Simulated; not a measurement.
**AgBr (Fm-3m): refractive index against wavelength**

The refractive index of AgBr (Fm-3m) below the direct gap (2.61 eV on the mesh) is read from one computed spectrum, n = √(Re ε).

Cell: a, b, c = 4.059, 4.059, 4.059 Å (primitive vectors), 2 atoms.

Method: PBE, independent particles, k-mesh 9×9×9 with interpolation inside its cells, Gaussian parameter 0.1 eV.

Launch of the response step: `dft run input.yaml --threads 2 --pin off --max-ram 5120MiB --backend cpu --events-out ev --progress --plain --runs-dir out`. The run took 19 s, on 2 threads of Arm Neoverse V2, on a shared host.

| wavelength (nm) | photon energy E (eV) | n |
| --- | --- | --- |
| 3000 | 0.413 | 2.5382 |
| 2000 | 0.620 | 2.5471 |
| 1550 | 0.800 | 2.5579 |
| 1310 | 0.946 | 2.5692 |
| 1064 | 1.165 | 2.5903 |
| 850 | 1.459 | 2.6284 |
| 700 | 1.771 | ? |

In the single-oscillator model n² − 1 = E₀E_d/(E₀² − E²), so 1/(n² − 1) = E₀/E_d − E²/(E₀E_d) is linear in E².

Working, on the rows shown:

| x = E² (eV²) | y = 1/(n² − 1) |
| --- | --- |
| 0.170801 | 0.18374 |
| 0.384302 | 0.182225 |
| 0.639837 | 0.180413 |
| 0.895757 | 0.178546 |
| 1.35784 | 0.175142 |
| 2.12762 | 0.169248 |

Means: x̄ = 0.92936, ȳ = 0.17822. Σ(x − x̄)(y − ȳ) = -0.01909, Σ(x − x̄)² = 2.577. Slope = -0.01909 / 2.577 = -0.007407; intercept = ȳ − slope · x̄ = 0.1851. Turned back into n, the line misses the rows shown by at most 0.00064.

**Question.** Fill in the last column of the withheld row.

**Answer.** At x = 3.1372 the line gives y = 0.16187, that is 2.6792. The run gave 2.6851, so the extrapolation is off by 0.0059, 4 % of the range in the table.

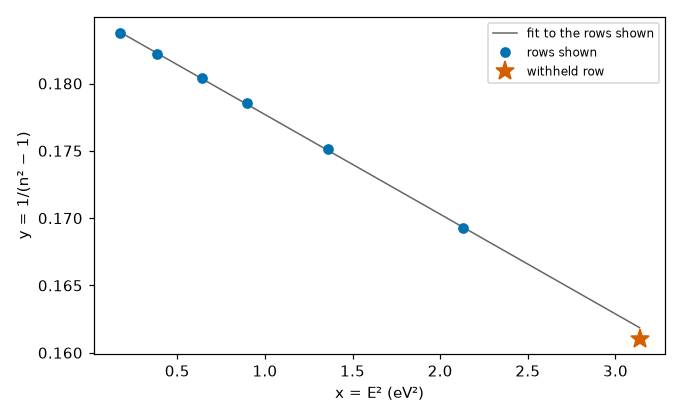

Refitted with all rows, the slope is -0.007639 and the intercept 0.18527. These give E₀ = √(intercept/−slope) = 4.92 eV and E_d = E₀/intercept = 26.6 eV; E₀ is 1.9 times the direct gap. The electronic limit at long wavelengths, without lattice vibrations, is n = √(1 + 1/intercept) = 2.529. The cell comes from an older database entry, whose edges can be off by a per cent or so. Excitons are left out and so are local fields; PBE gaps are as a rule too small. Spin-orbit coupling is left out.
